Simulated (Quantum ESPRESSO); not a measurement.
# A hop: V_F in CaF₂

An F vacancy in CaF₂ (Fm3̄m), in a supercell of 81 atoms with charge +1. A path for an F atom between two relaxed sites was found by the nudged elastic band method with three images, the highest of which climbs to the saddle (PBEsol, Quantum ESPRESSO). Points are images; the line only guides the eye.

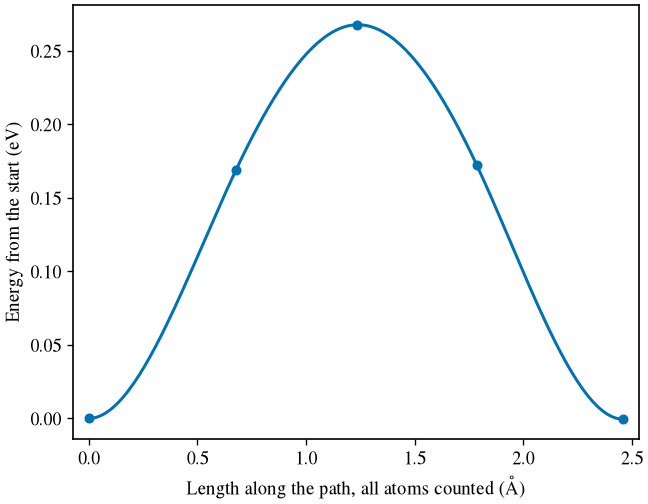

The barrier is 0.27 eV, the same both ways to within 0.01 eV. With an assumed attempt frequency of 10¹³ per second, that means about 5.6 × 10¹⁰ hops per second at 600 K. No image-charge correction is applied; it largely cancels along a path at fixed charge.

Values given without a source come from calculations.

Cost of the run (Quantum ESPRESSO's neb.x, nudged elastic band, PBEsol, Ca27F53, 80 atoms, charge +1, cutoff 544.2 eV): 46 min of wall time on 4 MPI ranks of Arm Neoverse V1, shared host.

[This study's Quantum ESPRESSO runs used version 7.5.]
